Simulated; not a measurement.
# CHGa+ (doublet): the correlation ladder, cc-pVDZ

How much of the correlation energy of CHGa+ (doublet) does each wave-function method recover here?

The runs use an electronic-structure code, Gaussian basis; cc-pVDZ, core rule «outside noble gas», up to 15 orbitals frozen.

To be run: UHF; CCSD(T) on ROHF; CCSD(T) on UHF; BCCD(T) on ROHF; CISD as a restricted active space (open shells left free, so some higher excitations enter); CCSDT(Q) on ROHF; CCSDT(Q) on UHF; CISDTQ; CCSDTQ on ROHF; CCSDTQ on UHF; Full CI.

11 further runs of the same task are left out: 4 for a known fault of the program, 1 that didn't finish, 6 set aside as unsound or not needed. Runs told in other sessions of the task aren't counted.

### Step 1. The geometry

The geometry is a PBE0/def2-TZVP stationary point (not a proven minimum) of the parent state, kept for this charge and spin. No spin-orbit coupling is included. The filled d shell of Ga may be among the frozen orbitals whatever the setting's name suggests.

3 atoms, charge 1, spin multiplicity 2.

Atoms are counted from 1 here; the program's logs count them from 0.

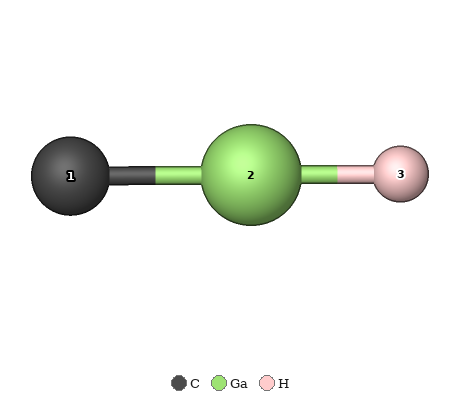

The geometry (carbon dark grey, gallium green, hydrogen pink); atoms are numbered from 1 in the order of the file.

In the tables R marks a restricted open-shell determinant and U an unrestricted one; energies count from the table's Hartree-Fock row.

### Step 2. UHF

The input, in.yaml:

```yaml
crystal:
  periodic: [false, false, false]
  atoms:
    - {symbol: C, position_ang: [0.000000, 0.000000, 1.791800]}
    - {symbol: Ga, position_ang: [0.000000, 0.000000, -0.109800]}
    - {symbol: H, position_ang: [0.000000, 0.000000, -1.682000]}
basis:
  gaussian: {orbitals: cc-pVDZ}
total_charge: 1
magnetization: {spin_polarized: true, initial_magnetization: 1}
hamiltonian: {xc: hf}
output: {orbitals: {seedname: orbitals}}
```

Launch:

```
> dft run in.yaml --threads 1 --pin off --events-out ev --progress --plain --max-ram 3328MiB --backend cpu
```

The program printed:

```text
Functional definition: HF
  name "HF"
  cite "Fock, Z. Phys. 61, 126 (1930) doi:10.1007/BF01340294"
  parent pbe
  exchange = exact_x
  correlation = 0
499 factors; integrals over basis functions are off by at most 9.9e-4 eV
mean field evaluation 1: about -53366.0927 eV, gradient 9.6e0 eV
mean field evaluation 2: about -53366.0955 eV, gradient 9.6e0 eV
mean field evaluation 4: about -53366.8297 eV, gradient 9.7e-1 eV
mean field evaluation 8: about -53366.8412 eV, gradient 1.2e-3 eV
mean field evaluation 16: about -53367.3522 eV, gradient 6.8e-2 eV
mean field evaluation 32: about -53366.8412 eV, gradient 1.0e-5 eV
mean field evaluation 64: about -53367.1933 eV, gradient 7.6e-1 eV
mean field evaluation 96: about -53362.6783 eV, gradient 1.8e1 eV
mean field evaluation 128: about -53360.9919 eV, gradient 7.0e0 eV
mean field evaluation 160: about -53367.3371 eV, gradient 2.9e-1 eV
mean field evaluation 192: about -53366.7517 eV, gradient 8.4e-1 eV
mean field -53367.35243876 eV, -1961.2140284335 hartree, gradient 2.5e-5 eV, S^2 1.516184; 10 other end points of the search recorded, 0 dependent functions left out
reference -53367.35243876 eV, -1961.2140284335 hartree; 19, 18 occupied and 27, 28 virtual orbitals, 499 factors
Total energy: -53367.35243876 eV, -1961.2140284335 hartree
```

Run time: 2.5 s. Hardware: 1 thread of AMD EPYC 7R13, shared host.

From the report: ⟨S²⟩ of the determinant 1.516 (pure doublet: 0.75). The determinant of HF (⟨S²⟩ 1.52) is far from a pure spin state, so its energy mixes those of several spin states; that is harmless only where they are near-degenerate.

### Step 3. CCSD(T) on ROHF

in.yaml: that of step 2 with these lines changed.

```diff
@@ -9,4 +9,3 @@
 total_charge: 1
-magnetization: {spin_polarized: true, initial_magnetization: 1}
-hamiltonian: {xc: hf}
-output: {orbitals: {seedname: orbitals}}
+magnetization: {spin_polarized: false, initial_magnetization: 1}
+correlation: {method: ccsd_t, electrons: outside_noble_gas}
```

Same command.

The program printed, shortened:

```text
Functional definition: HF
  name "HF"
  cite "Fock, Z. Phys. 61, 126 (1930) doi:10.1007/BF01340294"
  parent pbe
[...]
499 factors; integrals over basis functions are off by at most 9.9e-4 eV
[...]
mean field -53366.75421590 eV, -1961.1920441492 hartree, gradient 8.4e-7 eV, S^2 0.750000; 12 other end points of the search recorded, 0 dependent functions left out
[...]
determinant -53366.75421590 eV, -1961.1920441492 hartree, with singles and doubles -53370.82854561 eV, -1961.3417730042 hartree
determinant -53365.23377806 eV, -1961.1361690892 hartree, with singles and doubles -53369.38147589 eV, -1961.2885941728 hartree
determinant -53363.09349442 eV, -1961.0575151160 hartree, with singles and doubles -53367.44169003 eV, -1961.2173083575 hartree
determinant -53358.31930964 eV, -1960.8820670616 hartree, with singles and doubles -53362.56554502 eV, -1961.0381133334 hartree
unrestricted determinant -53367.35243875 eV, -1961.2140284335 hartree, S^2 1.5162
15 core orbitals not correlated: weight in the atoms' cores, before any rotation towards them, 0.992 or more for the frozen orbitals, at most 0.006 for the correlated occupied ones
reference -53366.75421590 eV, -1961.1920441492 hartree; 4, 3 occupied and 27, 28 virtual orbitals, 499 factors
second order -3.03354501 eV of doubles, -0.05749740 eV of singles
cycle   1  -4.07458085 eV  change   -2.5e-4 eV  update   2.0e-3
[...]
cycle   9  -4.07616979 eV  change    4.2e-6 eV  update   2.5e-6
perturbative correction -0.11646504 eV, -0.0042800111 hartree
Total energy: -53370.94685073 eV, -1961.3461206372 hartree
```

It took 6 s on 1 thread of AMD EPYC 7R13, shared host.

From the report: correlation -4.1926 eV; T1 0.022; largest double amplitude 0.07.

### Step 4. CCSD(T) on UHF

in.yaml: that of step 3 with these lines changed.

```diff
@@ -9,3 +9,3 @@
 total_charge: 1
-magnetization: {spin_polarized: false, initial_magnetization: 1}
+magnetization: {spin_polarized: true, initial_magnetization: 1}
 correlation: {method: ccsd_t, electrons: outside_noble_gas}
```

Same command.

The program printed, shortened:

```text
Functional definition: HF
  name "HF"
  cite "Fock, Z. Phys. 61, 126 (1930) doi:10.1007/BF01340294"
  parent pbe
[...]
499 factors; integrals over basis functions are off by at most 9.9e-4 eV
[...]
mean field -53367.35243876 eV, -1961.2140284335 hartree, gradient 1.1e-6 eV, S^2 1.516184; 17 other end points of the search recorded, 0 dependent functions left out
determinant -53367.35243876 eV, -1961.2140284335 hartree, with singles and doubles -53370.93889304 eV, -1961.3458281976 hartree
determinant -53366.78376551 eV, -1961.1931300773 hartree, with singles and doubles -53370.58833027 eV, -1961.3329452534 hartree
determinant -53366.66504997 eV, -1961.1887673617 hartree, with singles and doubles -53370.53911626 eV, -1961.3311366717 hartree
determinant -53365.39210529 eV, -1961.1419875074 hartree, with singles and doubles -53369.39071160 eV, -1961.2889335790 hartree
[...]
determinant -53366.78376551 eV, -1961.1931300773 hartree, with singles and doubles -53370.71497799 eV, -1961.3375994711 hartree
determinant -53366.66504997 eV, -1961.1887673617 hartree, with singles and doubles -53370.66267337 eV, -1961.3356773118 hartree
determinant -53366.84124946 eV, -1961.1952425733 hartree, with singles and doubles -53370.83126001 eV, -1961.3418727565 hartree
15 core orbitals not correlated: weight in the atoms' cores, before any rotation towards them, 0.993 or more for the frozen orbitals, at most 0.005 for the correlated occupied ones
reference -53367.35243876 eV, -1961.2140284335 hartree; 4, 3 occupied and 27, 28 virtual orbitals, 499 factors
second order -2.63578764 eV of doubles, -0.00000000 eV of singles
cycle   1  -3.62443820 eV  change    2.1e-6 eV  update   1.5e-6
perturbative correction -0.18997955 eV, -0.0069816196 hartree
WARN: the results are in doubt because among natural orbitals full CI differs from the method by +0.550 eV
Total energy: -53371.16685650 eV, -1961.3542057002 hartree
In doubt: among natural orbitals full CI differs from the method by +0.550 eV
```

It took 11 s on 1 thread of AMD EPYC 7R13, shared host.

From the report: ⟨S²⟩ of the determinant 1.516 (pure doublet: 0.75); correlation -3.8144 eV; T1 0.026; largest double amplitude 0.13. The determinant of CCSD(T) (⟨S²⟩ 1.52) is far from a pure spin state, so its energy mixes those of several spin states; high orders of coupled cluster remove much of that, low ones don't. The program marks this result as in doubt; its last lines say why.

### Step 5. BCCD(T) on ROHF

in.yaml: that of step 4 with these lines changed.

```diff
@@ -9,3 +9,3 @@
 total_charge: 1
-magnetization: {spin_polarized: true, initial_magnetization: 1}
-correlation: {method: ccsd_t, electrons: outside_noble_gas}
+magnetization: {spin_polarized: false, initial_magnetization: 1}
+correlation: {method: bccd_t, electrons: outside_noble_gas}
```

Same command.

The program printed, shortened:

```text
Functional definition: HF
  name "HF"
  cite "Fock, Z. Phys. 61, 126 (1930) doi:10.1007/BF01340294"
  parent pbe
[...]
499 factors; integrals over basis functions are off by at most 9.9e-4 eV
[...]
mean field -53366.75421590 eV, -1961.1920441492 hartree, gradient 8.4e-7 eV, S^2 0.750000; 12 other end points of the search recorded, 0 dependent functions left out
[...]
determinant -53366.75421590 eV, -1961.1920441492 hartree, with singles and doubles -53370.82854561 eV, -1961.3417730042 hartree
determinant -53365.23377806 eV, -1961.1361690892 hartree, with singles and doubles -53369.38147589 eV, -1961.2885941728 hartree
determinant -53363.09349442 eV, -1961.0575151160 hartree, with singles and doubles -53367.44169003 eV, -1961.2173083575 hartree
determinant -53358.31930964 eV, -1960.8820670616 hartree, with singles and doubles -53362.56554502 eV, -1961.0381133334 hartree
unrestricted determinant -53367.35243875 eV, -1961.2140284335 hartree, S^2 1.5162
15 core orbitals not correlated: weight in the atoms' cores, before any rotation towards them, 0.992 or more for the frozen orbitals, at most 0.006 for the correlated occupied ones
reference -53366.75421590 eV, -1961.1920441492 hartree; 4, 3 occupied and 27, 28 virtual orbitals, 499 factors
second order -3.03354501 eV of doubles, -0.05749740 eV of singles
cycle   1  -4.07229908 eV  change    2.0e-3 eV  update   6.3e-3
[...]
cycle  10  -4.07232206 eV  change    1.0e-6 eV  update   5.0e-6
perturbative correction -0.11928977 eV, -0.0043838181 hartree
Total energy: -53370.94582773 eV, -1961.3460830426 hartree
```

Run time: 7.5 s. Hardware: 1 thread of AMD EPYC 7R13, shared host.

From the report: correlation -4.1916 eV; largest double amplitude 0.07.

### Step 6. CISD as a restricted active space (open shells left free, so some higher excitations enter)

in.yaml: that of step 5 with these lines changed.

```diff
@@ -10,2 +10,2 @@
 magnetization: {spin_polarized: false, initial_magnetization: 1}
-correlation: {method: bccd_t, electrons: outside_noble_gas}
+correlation: {active_space: {ras: {orbitals: [3, 1, 27], electrons: 7, max_holes: 2, max_particles: 2}, fixed_orbitals: true}}
```

Launched as before.

The program printed:

```text
Functional definition: HF
  name "HF"
  cite "Fock, Z. Phys. 61, 126 (1930) doi:10.1007/BF01340294"
  parent pbe
  exchange = exact_x
  correlation = 0
499 factors; integrals over basis functions are off by at most 9.9e-4 eV
mean field evaluation 1: about -53366.1021 eV, gradient 1.2e1 eV
mean field evaluation 2: about -53366.1050 eV, gradient 1.2e1 eV
mean field evaluation 4: about -53366.7426 eV, gradient 1.6e0 eV
mean field evaluation 8: about -53366.7542 eV, gradient 2.7e-4 eV
mean field evaluation 16: about -53365.2342 eV, gradient 1.8e-1 eV
mean field evaluation 32: about -53347.7512 eV, gradient 3.8e1 eV
mean field evaluation 64: about -53358.3193 eV, gradient 6.8e-7 eV
mean field evaluation 96: about -53366.7526 eV, gradient 5.4e-1 eV
mean field -53366.75421590 eV, -1961.1920441492 hartree, gradient 8.4e-7 eV, S^2 0.750000; 12 other end points of the search recorded, 0 dependent functions left out
reference -53366.75421590 eV, -1961.1920441492 hartree; 19, 18 occupied and 27, 28 virtual orbitals, 499 factors
state -53370.60298015 eV, -1961.3334836264 hartree
Total energy: -53370.60298015 eV, -1961.3334836264 hartree
```

Run time: 2.5 s. Hardware: 1 thread of AMD EPYC 7R13, shared host.

From the report: 5,302 determinants.

### Step 7. CCSDT(Q) on ROHF

in.yaml: that of step 6 with these lines changed.

```diff
@@ -10,2 +10,2 @@
 magnetization: {spin_polarized: false, initial_magnetization: 1}
-correlation: {active_space: {ras: {orbitals: [3, 1, 27], electrons: 7, max_holes: 2, max_particles: 2}, fixed_orbitals: true}}
+correlation: {method: ccsdt_q, electrons: outside_noble_gas}
```

Launched as before.

The program printed, shortened:

```text
Functional definition: HF
  name "HF"
  cite "Fock, Z. Phys. 61, 126 (1930) doi:10.1007/BF01340294"
  parent pbe
[...]
871 factors; integrals over basis functions are off by at most 1.5e-7 eV
[...]
mean field -53366.75434233 eV, -1961.1920487952 hartree, gradient 8.5e-7 eV, S^2 0.750000; 12 other end points of the search recorded, 0 dependent functions left out
[...]
determinant -53366.75434233 eV, -1961.1920487952 hartree, with singles and doubles -53370.82868927 eV, -1961.3417782837 hartree
determinant -53365.23391281 eV, -1961.1361740410 hartree, with singles and doubles -53369.38162574 eV, -1961.2885996797 hartree
determinant -53363.09363938 eV, -1961.0575204432 hartree, with singles and doubles -53367.44185776 eV, -1961.2173145214 hartree
determinant -53358.31945755 eV, -1960.8820724970 hartree, with singles and doubles -53362.56571450 eV, -1961.0381195619 hartree
unrestricted determinant -53367.35256959 eV, -1961.2140332415 hartree, S^2 1.5162
15 core orbitals not correlated: weight in the atoms' cores, before any rotation towards them, 0.992 or more for the frozen orbitals, at most 0.006 for the correlated occupied ones
reference -53366.75434233 eV, -1961.1920487952 hartree; 4, 3 occupied and 27, 28 virtual orbitals, 871 factors
second order -3.03357332 eV of doubles, -0.05749774 eV of singles
cycle   1  -3.72171806 eV  change   -6.3e-1 eV  update   7.6e-2
[...]
cycle  23  -4.22881606 eV  change   -9.4e-8 eV  update   6.6e-7
perturbative correction -0.00698139 eV, -0.0002565614 hartree
Total energy: -53370.99013978 eV, -1961.3477114805 hartree
```

Run time: 13 s. Hardware: 1 thread of AMD EPYC 7R13, shared host.

From the report: correlation -4.2358 eV; T1 0.024; largest double amplitude 0.10.

### Step 8. CCSDT(Q) on UHF

in.yaml: that of step 7 with these lines changed.

```diff
@@ -9,3 +9,3 @@
 total_charge: 1
-magnetization: {spin_polarized: false, initial_magnetization: 1}
+magnetization: {spin_polarized: true, initial_magnetization: 1}
 correlation: {method: ccsdt_q, electrons: outside_noble_gas}
```

Same command.

The program printed, shortened:

```text
Functional definition: HF
  name "HF"
  cite "Fock, Z. Phys. 61, 126 (1930) doi:10.1007/BF01340294"
  parent pbe
[...]
871 factors; integrals over basis functions are off by at most 1.5e-7 eV
[...]
mean field -53367.35256959 eV, -1961.2140332415 hartree, gradient 1.2e-6 eV, S^2 1.516186; 17 other end points of the search recorded, 0 dependent functions left out
determinant -53367.35256959 eV, -1961.2140332415 hartree, with singles and doubles -53370.93903814 eV, -1961.3458335298 hartree
determinant -53366.78390587 eV, -1961.1931352354 hartree, with singles and doubles -53370.58847670 eV, -1961.3329506346 hartree
determinant -53366.66519770 eV, -1961.1887727905 hartree, with singles and doubles -53370.53926451 eV, -1961.3311421200 hartree
determinant -53365.39223936 eV, -1961.1419924343 hartree, with singles and doubles -53369.39086177 eV, -1961.2889390977 hartree
determinant -53367.35256959 eV, -1961.2140332415 hartree, with singles and doubles -53370.97702338 eV, -1961.3472294618 hartree
determinant -53366.78390587 eV, -1961.1931352354 hartree, with singles and doubles -53370.71512267 eV, -1961.3376047881 hartree
determinant -53366.66519770 eV, -1961.1887727905 hartree, with singles and doubles -53370.66282199 eV, -1961.3356827737 hartree
determinant -53366.84137667 eV, -1961.1952472483 hartree, with singles and doubles -53370.83140347 eV, -1961.3418780286 hartree
15 core orbitals not correlated: weight in the atoms' cores, before any rotation towards them, 0.993 or more for the frozen orbitals, at most 0.005 for the correlated occupied ones
reference -53367.35256959 eV, -1961.2140332415 hartree; 4, 3 occupied and 27, 28 virtual orbitals, 871 factors
second order -2.63580790 eV of doubles, -0.00000000 eV of singles
cycle   1  -3.20313302 eV  change   -5.7e-1 eV  update   7.3e-2
[...]
cycle  12  -3.62545809 eV  change    3.0e-7 eV  update   2.1e-7
perturbative correction -0.01142569 eV, -0.0004198865 hartree
Total energy: -53370.98945337 eV, -1961.3476862555 hartree
```

Wall time 28 s (1 thread of AMD EPYC 7R13, shared host).

From the report: ⟨S²⟩ of the determinant 1.516 (pure doublet: 0.75); correlation -3.6369 eV; T1 0.175; largest double amplitude 0.12. The determinant of CCSDT(Q) (⟨S²⟩ 1.52) is far from a pure spin state, so its energy mixes those of several spin states; high orders of coupled cluster remove much of that, low ones don't.

### Step 9. CISDTQ

in.yaml: that of step 8 with these lines changed.

```diff
@@ -9,3 +9,3 @@
 total_charge: 1
-magnetization: {spin_polarized: true, initial_magnetization: 1}
-correlation: {method: ccsdt_q, electrons: outside_noble_gas}
+magnetization: {spin_polarized: false, initial_magnetization: 1}
+correlation: {active_space: {ras: {orbitals: [3, 1, 27], electrons: 7, max_holes: 4, max_particles: 4}, fixed_orbitals: true}}
```

Launch:

```
> dft run in.yaml --threads 2 --pin off --events-out ev --progress --plain --max-ram 49920MiB --backend cuda --devices 0, --max-vram 37GiB
```

The program printed:

```text
Functional definition: HF
  name "HF"
  cite "Fock, Z. Phys. 61, 126 (1930) doi:10.1007/BF01340294"
  parent pbe
  exchange = exact_x
  correlation = 0
499 factors; integrals over basis functions are off by at most 9.9e-4 eV
mean field evaluation 1: about -53366.1021 eV, gradient 1.2e1 eV
mean field evaluation 2: about -53366.1050 eV, gradient 1.2e1 eV
mean field evaluation 4: about -53366.7430 eV, gradient 1.6e0 eV
mean field evaluation 8: about -53366.7542 eV, gradient 2.7e-4 eV
mean field evaluation 16: about -53365.2342 eV, gradient 1.8e-1 eV
mean field evaluation 32: about -53347.7512 eV, gradient 3.8e1 eV
mean field evaluation 64: about -53358.3193 eV, gradient 6.8e-7 eV
mean field evaluation 96: about -53366.7526 eV, gradient 5.4e-1 eV
mean field -53366.75421590 eV, -1961.1920441492 hartree, gradient 8.4e-7 eV, S^2 0.750000; 12 other end points of the search recorded, 0 dependent functions left out
reference -53366.75421590 eV, -1961.1920441492 hartree; 19, 18 occupied and 27, 28 virtual orbitals, 499 factors
state -53370.96754803 eV, -1961.3468812491 hartree
Total energy: -53370.96754803 eV, -1961.3468812491 hartree
```

Wall time 7.5 s (1 × H100 (card shared with other runs) with 2 threads of AMD EPYC 7R13, shared host); peak host memory 0.77 GiB.

From the report: 1,311,705 determinants.

### Step 10. CCSDTQ on ROHF

in.yaml: that of step 9 with these lines changed.

```diff
@@ -10,2 +10,2 @@
 magnetization: {spin_polarized: false, initial_magnetization: 1}
-correlation: {active_space: {ras: {orbitals: [3, 1, 27], electrons: 7, max_holes: 4, max_particles: 4}, fixed_orbitals: true}}
+correlation: {method: ccsdtq, electrons: outside_noble_gas}
```

Launched as before.

The program printed, shortened:

```text
Functional definition: HF
  name "HF"
  cite "Fock, Z. Phys. 61, 126 (1930) doi:10.1007/BF01340294"
  parent pbe
[...]
871 factors; integrals over basis functions are off by at most 1.5e-7 eV
[...]
mean field -53366.75434233 eV, -1961.1920487952 hartree, gradient 8.5e-7 eV, S^2 0.750000; 12 other end points of the search recorded, 0 dependent functions left out
[...]
determinant -53366.75434233 eV, -1961.1920487952 hartree, with singles and doubles -53370.82868717 eV, -1961.3417782065 hartree
determinant -53365.23391281 eV, -1961.1361740410 hartree, with singles and doubles -53369.38162587 eV, -1961.2885996846 hartree
determinant -53363.09363938 eV, -1961.0575204432 hartree, with singles and doubles -53367.44185390 eV, -1961.2173143797 hartree
determinant -53358.31945755 eV, -1960.8820724970 hartree, with singles and doubles -53362.56571435 eV, -1961.0381195563 hartree
unrestricted determinant -53367.35256959 eV, -1961.2140332415 hartree, S^2 1.5162
15 core orbitals not correlated: weight in the atoms' cores, before any rotation towards them, 0.992 or more for the frozen orbitals, at most 0.006 for the correlated occupied ones
reference -53366.75434233 eV, -1961.1920487952 hartree; 4, 3 occupied and 27, 28 virtual orbitals, 871 factors
second order -3.03357332 eV of doubles, -0.05749774 eV of singles
cycle   1  -3.72171961 eV  change   -6.3e-1 eV  update   7.6e-2
[...]
cycle  24  -4.23728365 eV  change    2.6e-7 eV  update   8.6e-7
Total energy: -53370.99162598 eV, -1961.3477660972 hartree
```

Wall time 26 s (1 × H100 (card shared with other runs) with 2 threads of AMD EPYC 7R13, shared host); peak host memory 0.83 GiB.

From the report: correlation -4.2373 eV; T1 0.024; largest double amplitude 0.10.

(Continued in part 2 of 2.)
